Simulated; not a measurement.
## Run report: HF, geometry relaxation

- system: HF
- method: RKS PBE0-D4/def2-TZVP

Figures and captions count atoms from 1; the log counts them from 0 in places.

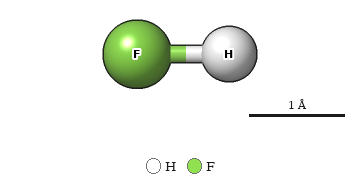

The starting structure (ball-and-stick view, seen at a tilt). Bond lengths as drawn: F–H 0.97 Å.

## Input
```yaml
crystal:
  periodic: [false, false, false]
  atoms:
    - {symbol: H, position_ang: [0.833871, 0.434341, 1.747654]}
    - {symbol: F, position_ang: [1.612789, 0.794040, 1.296672]}
basis:
  gaussian: {orbitals: def2-TZVP}
hamiltonian: {xc: pbe0, dispersion: d4}
relax: {f_tol: 0.005, max_steps: 200}
```

Hardware: 8 threads of Arm Neoverse V2, 108 GiB of memory available, shared host.

Command:
```bash
dft run in.yaml --threads 8 --pin off --events-out ev --progress --plain --max-ram 19148MiB
```

## Output
```
Functional definition: PBE0
  name "PBE0"
  cite "Adamo & Barone, J. Chem. Phys. 110, 6158 (1999) doi:10.1063/1.478522"
  cite "Perdew, Burke & Ernzerhof, Phys. Rev. Lett. 77, 3865 (1996) doi:10.1103/PhysRevLett.77.3865"
  parent pbe
  parameter a = 0.25
  parameter kappa = 0.804
  parameter beta = 0.06672455060314922
  exchange = (1 - a)*pbe_x(kappa = kappa, mu = beta*pi^2/3) + a*exact_x
  correlation = pbe_c(beta = beta)
200 factors; their error is unknown
mean field evaluation 1: about -2730.3407 eV, gradient 3.1e1 eV
mean field evaluation 2: about -2728.8681 eV, gradient 4.7e1 eV
mean field evaluation 4: about -2731.7237 eV, gradient 1.5e-1 eV
mean field evaluation 8: about -2731.7362 eV, gradient 1.4e-3 eV
mean field -2731.73624499 eV, -100.3894553660 hartree, gradient 7.0e-6 eV, S^2 0.000000; 0 other end points of the search recorded, 0 dependent functions left out
the calculation of the forces begins
reference -2731.73625407 eV, -100.3894556997 hartree; 5, 5 occupied and 32, 32 virtual orbitals, 200 factors
relax step   1: F+E_penalty+E_count = -2731.73777438 eV  Δ(F+E_penalty+E_count) = +0.000e0 eV  max|allowed force component| = 2.015e0 eV/Å  Δτ_max = 0.0000 Å  (21 SCF iters, accepted)
these checks for a lower state are left out or cut short: starts, cluster_reference, orbital_swaps, neighbouring_geometries, increment
200 factors; their error is unknown
mean field evaluation 16: about -2731.7978 eV, gradient 1.9e-1 eV
mean field -2731.79783753 eV, -100.3917188500 hartree, gradient 2.5e-5 eV, S^2 0.000000; 0 other end points of the search recorded, 0 dependent functions left out
the calculation of the forces begins
reference -2731.79784613 eV, -100.3917191663 hartree; 5, 5 occupied and 32, 32 virtual orbitals, 200 factors
relax step   2: F+E_penalty+E_count = -2731.79935457 eV  Δ(F+E_penalty+E_count) = -6.158e-2 eV  max|allowed force component| = 5.351e-1 eV/Å  Δτ_max = 0.0189 Å  (24 SCF iters, accepted)
these checks for a lower state are left out or cut short: starts, cluster_reference, orbital_swaps, neighbouring_geometries, increment
200 factors; their error is unknown
mean field -2731.80162651 eV, -100.3918580927 hartree, gradient 2.5e-5 eV, S^2 0.000000; 0 other end points of the search recorded, 0 dependent functions left out
the calculation of the forces begins
reference -2731.80163493 eV, -100.3918584020 hartree; 5, 5 occupied and 32, 32 virtual orbitals, 200 factors
relax step   3: F+E_penalty+E_count = -2731.80313930 eV  Δ(F+E_penalty+E_count) = -3.785e-3 eV  max|allowed force component| = 7.644e-2 eV/Å  Δτ_max = 0.0065 Å  (25 SCF iters, accepted)
these checks for a lower state are left out or cut short: starts, cluster_reference, orbital_swaps, neighbouring_geometries, increment
200 factors; their error is unknown
mean field evaluation 32: about -2731.8017 eV, gradient 1.9e-1 eV
mean field -2731.80169527 eV, -100.3918606194 hartree, gradient 2.5e-5 eV, S^2 0.000000; 0 other end points of the search recorded, 0 dependent functions left out
the calculation of the forces begins
reference -2731.80170371 eV, -100.3918609297 hartree; 5, 5 occupied and 32, 32 virtual orbitals, 200 factors
relax step   4: F+E_penalty+E_count = -2731.80320869 eV  Δ(F+E_penalty+E_count) = -6.939e-5 eV  max|allowed force component| = 1.891e-2 eV/Å  Δτ_max = 0.0010 Å  (25 SCF iters, accepted)
these checks for a lower state are left out or cut short: starts, cluster_reference, orbital_swaps, neighbouring_geometries, increment
200 factors; their error is unknown
mean field -2731.80169985 eV, -100.3918607879 hartree, gradient 2.5e-5 eV, S^2 0.000000; 0 other end points of the search recorded, 0 dependent functions left out
the calculation of the forces begins
reference -2731.80170829 eV, -100.3918610979 hartree; 5, 5 occupied and 32, 32 virtual orbitals, 200 factors
relax step   5: F+E_penalty+E_count = -2731.80321312 eV  Δ(F+E_penalty+E_count) = -4.434e-6 eV  max|allowed force component| = 3.271e-3 eV/Å  Δτ_max = 0.0002 Å  (25 SCF iters, accepted)
200 factors; their error is unknown
mean field evaluation 64: about -2731.8017 eV, gradient 6.9e-6 eV
```

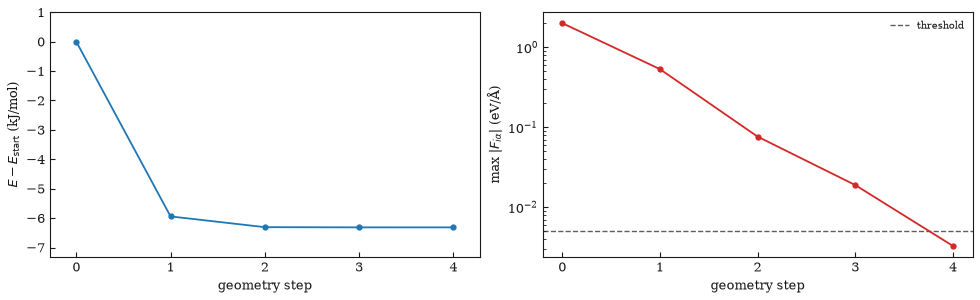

Progress of the relaxation, step by step (the first geometry is step 0 here and step 1 in the log).

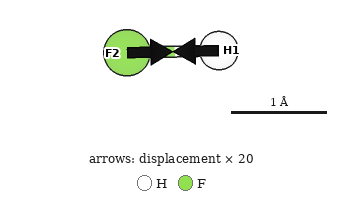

The starting structure with the displacements as black arrows, magnified 20 times (ball-and-stick view, seen at a tilt). The two geometries are laid on each other by the best rigid fit. Over 4 geometry steps the energy falls by 6.31 kJ/mol. The largest force component goes from 2 to 0.0033 eV/Å. The largest moves after the best rigid fit, 0.025 Å, are those of H1 and F2. By element the largest moves are F 0.025 Å, H 0.025 Å. Distances before and after: H1–F2 0.969 → 0.920 Å. (Atoms are counted from 1 in the order of the input.)

```
mean field -2731.80169985 eV, -100.3918607879 hartree, gradient 2.5e-5 eV, S^2 0.000000; 1 other end points of the search recorded, 0 dependent functions left out
the calculation of the forces begins
reference -2731.80170829 eV, -100.3918610979 hartree; 5, 5 occupied and 32, 32 virtual orbitals, 200 factors
Total energy: -2731.80322156 eV, -100.3919167096 hartree
Atom 0 at     0.853673     0.443485     1.736189 Å, force    -0.003271    -0.001511     0.001894 eV/Å
Atom 1 at     1.592987     0.784896     1.308137 Å, force     0.003271     0.001511    -0.001894 eV/Å
Dipole moment:    -0.322090    -0.148739     0.186486 e Å
```

## Trajectory as extended XYZ (Å, eV, eV/Å), 5 frames, from step=1 to step=5
```
2
Properties=species:S:1:pos:R:3:forces:R:3 step=1 energy=-2731.73777
H     0.8339    0.4343    1.7477    2.0153   0.9306  -1.1668
F     1.6128    0.7940    1.2967   -2.0153  -0.9306   1.1668
2
Properties=species:S:1:pos:R:3:forces:R:3 step=2 energy=-2731.79936
H     0.8491    0.4414    1.7389    0.5351   0.2471  -0.3098
F     1.5976    0.7870    1.3055   -0.5351  -0.2471   0.3098
2
Properties=species:S:1:pos:R:3:forces:R:3 step=3 energy=-2731.80314
H     0.8543    0.4438    1.7358   -0.0764  -0.0353   0.0443
F     1.5924    0.7846    1.3085    0.0764   0.0353  -0.0443
2
Properties=species:S:1:pos:R:3:forces:R:3 step=4 energy=-2731.80321
H     0.8535    0.4434    1.7363    0.0189   0.0087  -0.0110
F     1.5932    0.7850    1.3080   -0.0189  -0.0087   0.0110
2
Properties=species:S:1:pos:R:3:forces:R:3 step=5 energy=-2731.80321
H     0.8537    0.4435    1.7362   -0.0033  -0.0015   0.0019
F     1.5930    0.7849    1.3081    0.0033   0.0015  -0.0019
```

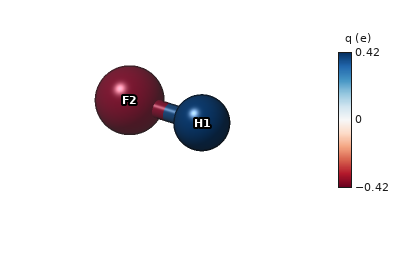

Mulliken charges, as the colour of each atom (ball-and-stick view, seen at a tilt; atoms are numbered from 1 in the order of the input). By element: H +0.40 and F −0.40 e.

## Summary

| quantity | value |
| --- | --- |
| outcome | converged |
| total energy | −2731.8032 eV |
| mean-field energy | −2731.8017 eV |
| dispersion energy | −0.0015 eV |
| SCF solution under orbital rotations | stable |
| largest force (length of the vector) at the end | 0.004 eV/Å |
| dipole moment | 1.93 D |
| peak memory | 0.61 GiB |

Time and hardware: the PBE0-D4/def2-TZVP relaxation behind this (2 atoms in its input) needed 0.5 s (wall time) on 8 threads of Arm Neoverse V2. The machine was shared with other jobs. The program was a development build.
